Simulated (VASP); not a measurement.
# Electronic density of states of CdTe

CdTe, cubic, space group F4̄3m (No. 216), with a = 6.545 Å. Calculated in VASP with the r²SCAN functional (9 × 9 × 9 k-points). The cell was relaxed with r²SCAN. Zero is the top of the valence band.

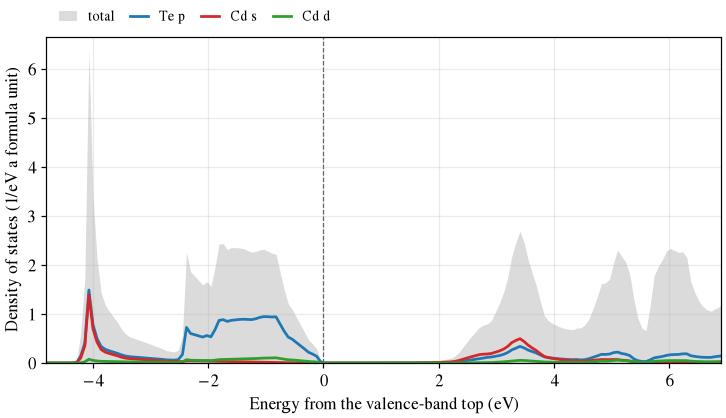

A gap of 1.18 eV parts the filled from the empty states on this mesh. The filled states reach without a break from zero down to about −4.2 eV and hold 6 electrons a formula unit. The run's other 12 electrons a formula unit lie deeper. Gaps from r²SCAN tend to be too small. Just above the gap the states are so sparse that the curve seems empty up to about 2.0 eV. The curves by orbital count only what lies inside spheres round the atoms. No spin–orbit coupling is included, which for Te changes the states noticeably.

Run time: 33 s on 2 MPI ranks of Intel Xeon 6975P-C (Granite Rapids), shared host (VASP, SCF and DOS, r2SCAN, CdTe, 2 atoms, k-mesh 9×9×9, cutoff 400 eV).
